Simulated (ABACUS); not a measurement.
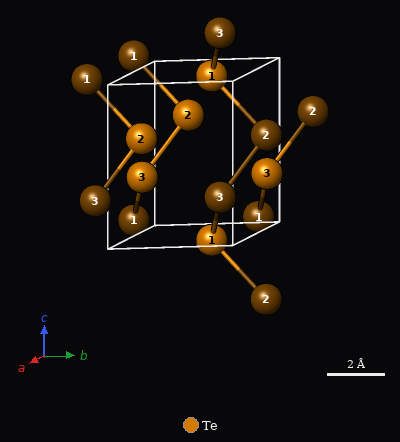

*The input geometry (ball-and-stick view of the cell of the calculation, seen slightly off an axis; neighbours outside the cell are drawn fainter; atoms are numbered from 1 in the order of the input).*

Near neighbours in the crystal (not all of them lie inside the picture): Te has 2 Te at 2.86 Å.

**Run report: Te, band-structure run (part 1 of 2)**

- system: Te (P3₁21, 3 atoms in the cell)
- method: Kohn-Sham DFT of a periodic cell, PW91, PseudoDojo NC SR 0.4.1 PBE standard, no spin polarisation (ABACUS 3.10.1)

The structure derives from an entry of the Crystallography Open Database. It belongs to a series of runs on one base structure; here: bands on the converged density.

**Input file**
```
INPUT_PARAMETERS
suffix              Te
calculation         nscf
basis_type          pw
pseudo_dir          ./
symmetry            -1
dft_functional      GGA_X_PW91+GGA_C_PW91
ecutwfc             83.0
pseudo_rcut         10
nspin               1
nbands              35
ks_solver           dav
smearing_method     fd
smearing_sigma      0.00367493
scf_thr             1e-08
scf_nmax            100
mixing_type         broyden
mixing_beta         0.7
init_chg            file
pw_diag_thr         1e-07
out_band            1
kpar                4
```

**File STRU**
```
ATOMIC_SPECIES
Te 127.6000 Te.upf

LATTICE_CONSTANT
1.8897261246

LATTICE_VECTORS
4.4540000000 0.0000000000 0.0000000000
-2.2270000000 3.8572771485 0.0000000000
0.0000000000 0.0000000000 5.9240000000

ATOMIC_POSITIONS
Direct

Te
0.0
3
0.7310000000 0.7310000000 0.0000000000 1 1 1
0.0000000000 0.2690000000 0.6666666667 1 1 1
0.2690000000 0.0000000000 0.3333333333 1 1 1
```

**File KPT**
```
K_POINTS
12
Line
0.00000000 0.00000000 0.00000000 10 // G
0.50000000 0.00000000 0.00000000 10 // M
0.33333333 0.33333333 0.00000000 10 // K
0.00000000 0.00000000 0.00000000 10 // G
0.00000000 0.00000000 0.50000000 10 // A
0.50000000 0.00000000 0.50000000 10 // L
0.33333333 0.33333333 0.50000000 10 // H
0.00000000 0.00000000 0.50000000 1 // A
0.50000000 0.00000000 0.50000000 10 // L
0.50000000 0.00000000 0.00000000 1 // M
0.33333333 0.33333333 0.00000000 10 // K
0.33333333 0.33333333 0.50000000 1 // H
```

Command:
```bash
OMP_NUM_THREADS=1 mpirun -np 4 abacus > log
```

**The program's output**
```
ABACUS v3.10.1

               Atomic-orbital Based Ab-initio Computation at UStc

 ------------------------------------------------------------------------------------

 READING GENERAL INFORMATION
                           global_out_dir = OUT.Te/
                           global_in_card = INPUT
                               pseudo_dir = ./
                              orbital_dir =
                                    DSIZE = 4
                                    GSIZE = 1

 READING UNITCELL INFORMATION
                                    ntype = 1
                  lattice constant (Bohr) = 1.88973
              lattice constant (Angstrom) = 1

 READING ATOM TYPE 1
                               atom label = Te
                      L=0, number of zeta = 1
                      L=1, number of zeta = 1
                      L=2, number of zeta = 1
             number of atom for this type = 3

                        TOTAL ATOM NUMBER = 3
DIRECT COORDINATES
    atom                   x                   y                   z     mag                  vx                  vy                  vz
taud_Te1            0.7310000000        0.7310000000        0.0000000000  0.0000        0.0000000000        0.0000000000        0.0000000000
taud_Te2            0.0000000000        0.2690000000        0.6666666667  0.0000        0.0000000000        0.0000000000        0.0000000000
taud_Te3            0.2690000000        0.0000000000        0.3333333333  0.0000        0.0000000000        0.0000000000        0.0000000000

                          Volume (Bohr^3) = 686.82
                             Volume (A^3) = 101.776

 Lattice vectors: (Cartesian coordinate: in unit of a_0)
               +4.454                  +0                  +0
               -2.227            +3.85728                  +0
                   +0                  +0              +5.924
 Reciprocal vectors: (Cartesian coordinate: in unit of 2 pi/a_0)
            +0.224517           +0.129625                  -0
                   -0            +0.25925                  -0
                   +0                  -0           +0.168805
 The esolver type has been set to : ksdft_pw

                PAO radial cut off (Bohr) = 10

 Read in pseudopotential file is Te.upf
                     pseudopotential type = NC
          exchange-correlation functional = PBE
                 nonlocal core correction = 1
                        valence electrons = 16
                                     lmax = 2
                           number of zeta = 3
                     number of projectors = 6
                           L of projector = 0
                           L of projector = 0
                           L of projector = 1
                           L of projector = 1
                           L of projector = 2
                           L of projector = 2
 XC functional updated to : GGA_X_PW91+GGA_C_PW91
          exchange-correlation functional = GGA_X_PW91+GGA_C_PW91
     initial pseudo atomic orbital number = 27

 SETUP THE ELECTRONS NUMBER
            electron number of element Te = 16
      total electron number of element Te = 48
            AUTOSET number of electrons:  = 48
                           occupied bands = 24
                                   NBANDS = 35
                                   NLOCAL = 27

%%%%%%%%%%%%%%%%%%%%%%%%%%%%%%%%%%%%%%%%%%%%%%%%%%%%%%%%%%%%%%%%%%%%%%%%%%%%%%%%%%%%%%%%%%%%%%%%%%%%%%%%%%
 Warning: the number of valence electrons in pseudopotential > 6 for Te: [Kr] 4d10 5s2 5p4
 Pseudopotentials with additional electrons can yield (more) accurate outcomes, but may be less efficient.
 If you're confident that your chosen pseudopotential is appropriate, you can safely ignore this warning.
%%%%%%%%%%%%%%%%%%%%%%%%%%%%%%%%%%%%%%%%%%%%%%%%%%%%%%%%%%%%%%%%%%%%%%%%%%%%%%%%%%%%%%%%%%%%%%%%%%%%%%%%%%

 SETUP THE PLANE WAVE BASIS
 energy cutoff for charge/potential (unit:Ry) = 332
            fft grid for charge/potential = [ 50, 50, 72 ]
                        fft grid division = [ 1, 1, 1 ]
        big fft grid for charge/potential = [ 50, 50, 72 ]
                                     nbxx = 180000
                                     nrxx = 180000

 SETUP PLANE WAVES FOR CHARGE/POTENTIAL
                    number of plane waves = 70283
                         number of sticks = 1627

 PARALLEL PW FOR CHARGE/POTENTIAL
     PROC   COLUMNS(POT)             PW
        1           1627          70283
 --------------- sum -------------------
        1           1627          70283
                            number of |g| = 3093
                                  max |g| = 30.0162
                                  min |g| = 0

----------- Double Check Mixing Parameters Begin ------------
mixing_type: broyden
mixing_beta: 0.7
mixing_gg0: 1
mixing_gg0_min: 0.1
mixing_ndim: 8
----------- Double Check Mixing Parameters End ------------

 SETUP K-POINTS
                                    nspin = 1
                                   nkstot = 93
K-POINTS DIRECT COORDINATES
 KPOINTS    DIRECT_X    DIRECT_Y    DIRECT_Z  WEIGHT
       1  0.00000000  0.00000000  0.00000000  1.0000
       2  0.05000000  0.00000000  0.00000000  1.0000
       3  0.10000000  0.00000000  0.00000000  1.0000
       4  0.15000000  0.00000000  0.00000000  1.0000
       5  0.20000000  0.00000000  0.00000000  1.0000
       6  0.25000000  0.00000000  0.00000000  1.0000
       7  0.30000000  0.00000000  0.00000000  1.0000
       8  0.35000000  0.00000000  0.00000000  1.0000
       9  0.40000000  0.00000000  0.00000000  1.0000
      10  0.45000000  0.00000000  0.00000000  1.0000
      11  0.50000000  0.00000000  0.00000000  1.0000
      12  0.48333333  0.03333333  0.00000000  1.0000
      13  0.46666667  0.06666667  0.00000000  1.0000
      14  0.45000000  0.10000000  0.00000000  1.0000
      15  0.43333333  0.13333333  0.00000000  1.0000
      16  0.41666666  0.16666666  0.00000000  1.0000
      17  0.40000000  0.20000000  0.00000000  1.0000
      18  0.38333333  0.23333333  0.00000000  1.0000
      19  0.36666666  0.26666666  0.00000000  1.0000
      20  0.35000000  0.30000000  0.00000000  1.0000
      21  0.33333333  0.33333333  0.00000000  1.0000
      22  0.30000000  0.30000000  0.00000000  1.0000
      23  0.26666666  0.26666666  0.00000000  1.0000
      24  0.23333333  0.23333333  0.00000000  1.0000
      25  0.20000000  0.20000000  0.00000000  1.0000
      26  0.16666666  0.16666666  0.00000000  1.0000
      27  0.13333333  0.13333333  0.00000000  1.0000
      28  0.10000000  0.10000000  0.00000000  1.0000
      29  0.06666667  0.06666667  0.00000000  1.0000
      30  0.03333333  0.03333333  0.00000000  1.0000
[... 63 further k points ...]

           k-point number in this process = 24
       minimum distributed K point number = 23

[... K-POINTS CARTESIAN COORDINATES: 24 rows ...]

[... K-POINTS DIRECT COORDINATES: 24 rows ...]

 SETUP PLANE WAVES FOR WAVE FUNCTIONS
     energy cutoff for wavefunc (unit:Ry) = 83
              fft grid for wave functions = [ 50, 50, 72 ]
                    number of plane waves = 10277
                         number of sticks = 451

 PARALLEL PW FOR WAVE FUNCTIONS
     PROC   COLUMNS(POT)             PW
        1            451          10277
 --------------- sum -------------------
        1            451          10277

 SETUP NONLOCAL PSEUDOPOTENTIALS IN PLANE WAVE BASIS
 Te non-local projectors:
 projector 1 L=0
 projector 2 L=0
 projector 3 L=1
 projector 4 L=1
 projector 5 L=2
 projector 6 L=2
      TOTAL NUMBER OF NONLOCAL PROJECTORS = 54

 Init Non-Local PseudoPotential table :
 Init Non-Local-Pseudopotential done.

                                     npwx = 8814

 Make real space PAO into reciprocal space.
       max mesh points in Pseudopotential = 1001
     dq(describe PAO in reciprocal space) = 0.01
                                    max q = 1098

 number of pseudo atomic orbitals for Te is 3
WARNING: norm of atomic wavefunction # 3 of atomic type Te is 0.999974, renormalized

 -------------------------------------------
 NONSELF-CONSISTENT
 -------------------------------------------
                                 init_chg = file
 try to read charge from file
 Read in the charge density: OUT.Te//Te-CHARGE-DENSITY.restart

 PW ALGORITHM --------------- ION=   1  ELEC=   1--------------------------------

 k(1/93) Iter steps (avg)=10 threshold=1e-07

 k(2/93) Iter steps (avg)=13 threshold=1e-07
 k(3/93) Iter steps (avg)=11 threshold=1e-07
 k(4/93) Iter steps (avg)=12 threshold=1e-07
 k(5/93) Iter steps (avg)=11 threshold=1e-07
 k(6/93) Iter steps (avg)=11 threshold=1e-07
 k(7/93) Iter steps (avg)=11 threshold=1e-07
 k(8/93) Iter steps (avg)=19 threshold=1e-07
 k(9/93) Iter steps (avg)=16 threshold=1e-07
 k(10/93) Iter steps (avg)=16 threshold=1e-07

 k(11/93) Iter steps (avg)=15 threshold=1e-07

 k(12/93) Iter steps (avg)=15 threshold=1e-07
 k(13/93) Iter steps (avg)=17 threshold=1e-07
 k(14/93) Iter steps (avg)=14 threshold=1e-07
 k(15/93) Iter steps (avg)=17 threshold=1e-07
 k(16/93) Iter steps (avg)=15 threshold=1e-07
 k(17/93) Iter steps (avg)=12 threshold=1e-07
 k(18/93) Iter steps (avg)=16 threshold=1e-07
 k(19/93) Iter steps (avg)=12 threshold=1e-07
 k(20/93) Iter steps (avg)=12 threshold=1e-07
 k(21/93) Iter steps (avg)=12 threshold=1e-07
 k(22/93) Iter steps (avg)=15 threshold=1e-07
 k(23/93) Iter steps (avg)=19 threshold=1e-07
 k(24/93) Iter steps (avg)=14 threshold=1e-07
[... levels at 24 k points of this process ...]

 Density error is 0.00000000000
                          Error Threshold = 1.00000000000e-07
----------------------------------------------------------
     Energy           Rydberg                 eV
```
